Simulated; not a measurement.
**WS$_{2}$: single-point calculation**

System: WS$_{2}$ (P1, 3 atoms in the cell).
Method: DFT r2SCAN, scalar-relativistic, plane waves, PAW, no spin polarisation.

The structure derives from a Materials Project entry. It belongs to a series of runs on one base structure; here: all atoms moved at random (sigma 0.1 A a component). Figures and captions count atoms from 1; the log counts them from 0 in places.

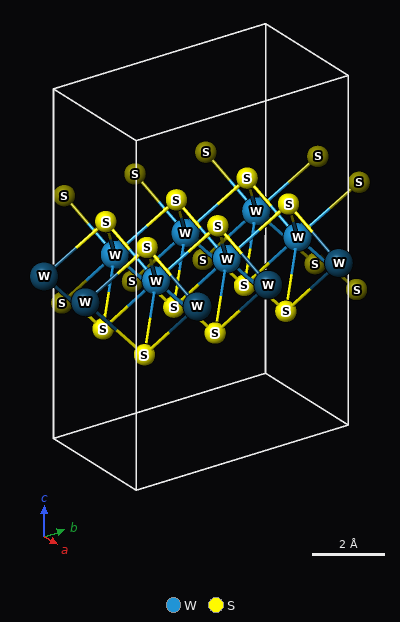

Fig. 1: The structure (ball-and-stick view of the 2 × 3 repeat of the cell, with the vacuum cut short, seen slightly off an axis; neighbours outside the cell are drawn fainter).

### Input file
```yaml
crystal:
  lattice:
    - [3.1835163552, 0.0, 0.0]
    - [-1.5917581776, 2.7570060369, 0.0]
    - [0.0, 0.0, 16.95057789]
  atoms:
    - { symbol: W, position: [0.3214175343, 0.6787025047, 0.0043436349] }
    - { symbol: S, position: [0.6528713278, 0.3200213257, 0.9055371202] }
    - { symbol: S, position: [0.6923778046, 0.3346095029, 0.0901192449] }
basis:
  ecutwfc: 350.0
kpoints:
  mp_grid: { grid: [6, 6, 1] }
hamiltonian:
  xc: r2scan
scf:
  occupations: { method: gaussian, width: 0.05 }
output:
  forces: true
  stress: true
  eigenvalues: true
```

Run as:
```bash
dft run input.yaml --threads 1 --pin off --max-ram 2560MiB --backend cpu --events-out ev --progress --plain --runs-dir out
```

### The program's output
```
Warning: basis.ecutwfc = 350 eV is below the records' recommended 500 eV, and the density's cutoff is lower with it unless basis.ecutrho_ratio is high enough to keep the records' density cutoff: compare with a run at a higher cutoff
Engine: dft, x86_64-unknown-linux-gnu
Pseudopotentials: kind: paw
Pseudopotential: W, paw, valence charge 14, recommended cutoff 500 eV (meta_gga), W.paw
Pseudopotential: S, paw, valence charge 6, recommended cutoff 500 eV (meta_gga), S.paw
Functional definition: r2SCAN
  parameter k0 = 0.174
  parameter k1 = 0.065
  parameter a1 = 4.9479
  exchange = r2scan_x(k0 = k0, k1 = k1, a1 = a1)
  correlation = r2scan_c
Crystal: 3 atoms, lattice volume = 148.775 Å³
Basis set: ecut = 350 eV, 2211 PW (Γ), exchange–correlation on 80×80×432 points (64 copies of the dense FFT grid, shifted against one another)
Bands: 17, of which v1, the nominal top of the filled ones, is band 13 counted from 1 (12 counted from 0)
Symmetry: 1 space group operations
Space group: P1 (ITA 1), of the structure as read, at distance tolerance 5.3e-5 Å
k-points: 20 of 36 (time reversal used)
Non-local potential: W, projectors of the file, l = 0: 3, l = 1: 2, l = 2: 2, l = 3: 1
Non-local potential: S, projectors of the file, l = 0: 2, l = 1: 2, l = 2: 2
PAW form: soft (Blöchl's): semilocal exchange-correlation on the pseudo side does not see the compensation charge
PAW frozen core: W, regenerated for the run's functional (the file was generated under x = pbe(κ = 0.804, μ = 0.2195149727645171), c = pbe(β = 0.06672455060314922))
PAW frozen core: S, regenerated for the run's functional (the file was generated under x = pbe(κ = 0.804, μ = 0.2195149727645171), c = pbe(β = 0.06672455060314922))
PAW one-centre angular grid: W, 590 points (default); XC on 160 Gauss nodes
PAW one-centre angular grid: S, 302 points (default); XC on 160 Gauss nodes
Initial density: superposition of atomic densities (neutral atoms: chi_scale 0, normalization atom), corrected by the library's trained network
Initial wavefunctions: pseudopotential atomic-orbital guess
Functional: x = r2scan, c = r2scan; τ floored in thin density (d = 2e-4 eV/Å³)
SCF iter   1: F=—  HF=-12211.168641 eV  |F-HF|=—  |Δ(HF+E_count)|=         —  Δρ=4.89e-3  dr2=3.98e-2  dr2_τ=9.18e-2  ethr=1.77e-3  ⟨swp⟩=9.6  Hψ=2461  notcnv=0
preconditioner: auto → none  [insulator: Δε(μ)=1.672 eV  Ē_g=9.135 eV  σ=0.050 eV  W_gap=1.00  n_scr=10 (ndim 8)  ℏωp=12.9 eV  f_vac=0.609  D(μ)=0.00/eV (n_scr^D=0)  ε∞_Penn≈3.0]
SCF iter   2: F=—  HF=-12211.262372 eV  |F-HF|=—  |Δ(HF+E_count)|=   9.37e-2  Δρ=5.58e-3  dr2=2.02e-1  dr2_τ=6.76e-3  ethr=1.53e-4  ⟨swp⟩=3.4  Hψ=936  notcnv=0
SCF iter   3: F=—  HF=-12211.239075 eV  |F-HF|=—  |Δ(HF+E_count)|=   2.33e-2  Δρ=2.27e-3  dr2=1.53e-2  dr2_τ=3.47e-4  ethr=1.53e-4  ⟨swp⟩=3.1  Hψ=664  notcnv=0
SCF iter   4: F=—  HF=-12211.242711 eV  |F-HF|=—  |Δ(HF+E_count)|=   3.64e-3  Δρ=1.75e-3  dr2=1.76e-2  dr2_τ=6.44e-4  ethr=5.88e-5  ⟨swp⟩=2.5  Hψ=613  notcnv=0
SCF iter   5: F=—  HF=-12211.241435 eV  |F-HF|=—  |Δ(HF+E_count)|=   1.28e-3  Δρ=5.40e-4  dr2=6.45e-4  dr2_τ=1.67e-5  ethr=5.88e-5  ⟨swp⟩=1.6  Hψ=467  notcnv=0
SCF iter   6: F=—  HF=-12211.241644 eV  |F-HF|=—  |Δ(HF+E_count)|=   2.09e-4  Δρ=1.36e-4  dr2=2.87e-5  dr2_τ=9.35e-7  ethr=2.48e-6  ⟨swp⟩=2.6  Hψ=613  notcnv=0
SCF iter   7: F=—  HF=-12211.241652 eV  |F-HF|=—  |Δ(HF+E_count)|=   7.96e-6  Δρ=3.47e-5  dr2=2.15e-6  dr2_τ=7.98e-8  ethr=1.10e-7  ⟨swp⟩=2.0  Hψ=533  notcnv=0
SCF iter   8: F=—  HF=-12211.241653 eV  |F-HF|=—  |Δ(HF+E_count)|=   1.12e-6  Δρ=9.70e-6  dr2=1.56e-7  dr2_τ=5.04e-9  ethr=8.25e-9  ⟨swp⟩=2.5  Hψ=630  notcnv=0
SCF iter   9: F=-12211.241653 eV  HF=-12211.241653 eV  |F-HF|=8.02e-9  |Δ(HF+E_count)|=   1.33e-7  Δρ=2.57e-6  dr2=1.30e-8  dr2_τ=3.68e-10  ethr=3.85e-10  ⟨swp⟩=8.4  Hψ=1814  notcnv=0
SCF 1 converged in 9 iterations: F = -12211.241653 eV  dr2 = 1.30e-8
  greatest PAW one-centre occupation: 0.999 electrons in one spin orbital (limit 2), on the W atom at site 0 (counted from 0), in its partial waves of l = 0
SCF converged after 9 iterations
Free energy (F): -12211.241653 eV
Harris-Foulkes:  -12211.241653 eV  (|F-HF|=8.02e-9)
Internal energy: -12211.241653 eV  (E = F + TS)
E sigma→0 (E₀):  -12211.241653 eV
Fermi energy:    1.118762 eV
--- Per-component energies (eV) ---
  E_band       = -487.636484
  E_kinetic    = 666.696916
  E_local      = -12387.681232  (includes V_loc(G=0)·N_el)
  E_nonlocal   = 57.887137
  E_hartree    = 5873.229372
  E_xc         = -433.052686
  E_vxc        = -449.859251  (∫ρ·V_xc dr)
  E_paw        = -9812.271325  (= ΣΔE_a)
  E_vpaw       = -143.658037  (= ΣTr[D̂ρ^β])
  E_aug_tail   = -0.000186  (compensation charges beyond the density's cutoff)
  E_vtau       = 22.513659  (kinetic-family band-sum trace: ∫τ·v_τ [+ j·A + Jᵃ·Aᵃ] dr)
  E_ewald      = 3824.757833
  E_core_change = -0.807482  (= ΣΔE_core)
  E_smearing   = -0.000000  (= −TS)
  E_closure    = 0.000000  (closes the sum)
  Σ components = -12211.241653   (vs F -12211.241653, Δ=0.00e0)
--- Forces (eV/Å), atoms counted from 1 ---
  atom   1  W      2.13531825    -0.85541066    -3.82253545
  atom   2  S     -0.34172537     0.61822418     1.63395008
  atom   3  S     -1.79358777     0.23718167     2.18858766
  max |Σ_I F_I| component: 5.11e-6 eV/Å
--- Stress (GPa, compression-positive) ---
        0.282245       0.999299      -2.191956
        0.999299       0.799363      -0.743620
       -2.191956      -0.743620       0.480720
  P = ⅓ Tr σ = 0.5208 GPa (5.208 kbar)
--- Band table (eV; the first three rows and the last of 20) ---
  k-point 0: bands = ["-75.7795", "-39.4312", "-39.2840", "-39.2505", "-15.3990", "-13.6103", "-6.5118", "-3.2262", "-3.1556", "-2.2286", "-1.8210", "-1.0172", "0.2789", "2.5329", "2.8361", "3.4979", "4.0202"]
  k-point 1: bands = ["-75.7748", "-39.4152", "-39.3659", "-39.2808", "-14.9419", "-13.4494", "-5.9819", "-4.1685", "-3.3337", "-2.7357", "-1.8016", "-1.4130", "-0.1499", "2.3420", "2.8762", "3.2787", "4.2111"]
  k-point 2: bands = ["-75.7654", "-39.5455", "-39.3799", "-39.3243", "-13.9070", "-13.0541", "-6.0128", "-4.6859", "-4.4129", "-3.1760", "-2.0812", "-1.5736", "-0.9794", "2.6155", "2.9009", "4.0323", "4.9910"]
  k-point 19: bands = ["-75.7609", "-39.6011", "-39.3719", "-39.3602", "-13.4318", "-12.6301", "-6.6010", "-5.2808", "-4.6699", "-3.8544", "-2.0204", "-1.2414", "-0.5070", "3.1238", "3.4404", "4.1655", "5.1975"]
```

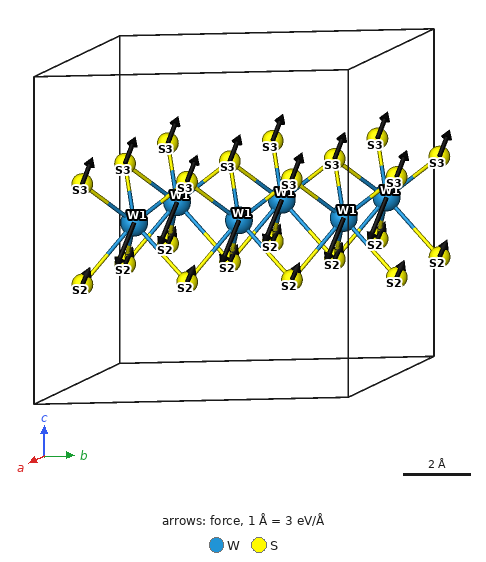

Fig. 2: Forces on the atoms as black arrows (ball-and-stick view of the 2 × 3 repeat of the cell, with the vacuum cut short, seen slightly off an axis; bonded neighbours outside the cell are drawn too; atoms are numbered from 1 in the order of the input). The largest act on W1 (4.46 eV/Å); S3 (2.84 eV/Å); S2 (1.78 eV/Å). The geometry is not a stationary point of this energy.

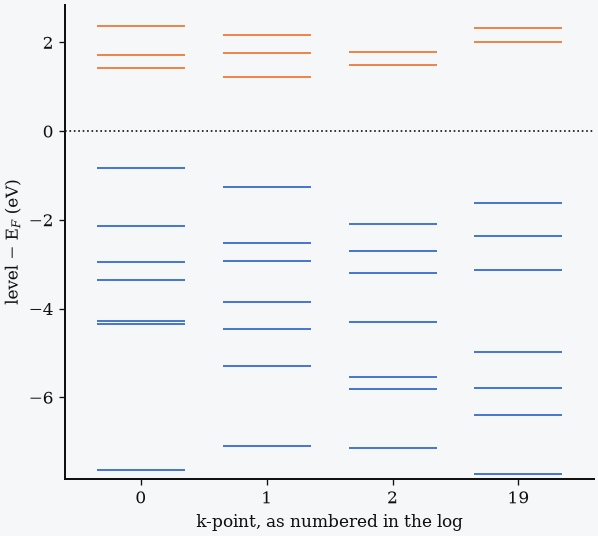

Fig. 3: Kohn–Sham levels near the Fermi level (dotted) at the few k-points that the log prints; levels within 0.02 eV of each other stand side by side. Among these points the highest filled and lowest empty levels are 2.06 eV apart; the gap on the full mesh, 1.68 eV, has an edge at a point that isn't printed.

### Key numbers

- outcome: converged
- space group (tolerance 0.01 Å): P1 (1)
- electrons treated: 26
- free energy: −12211.2417 eV
- Fermi energy: 1.119 eV
- gap on the k-point mesh: 1.68 eV
- pressure: 0.52 GPa
- largest force (length of the vector): 4.461 eV/Å
- hardware: 1 thread of AMD EPYC (Zen 5), 32 GiB of memory available, shared host
- wall time: 4.9 s
- peak memory: 0.54 GiB

### Remarks

Warnings of the run: the cutoff is below the recommended one. Spin–orbit coupling is left out, which matters for W.
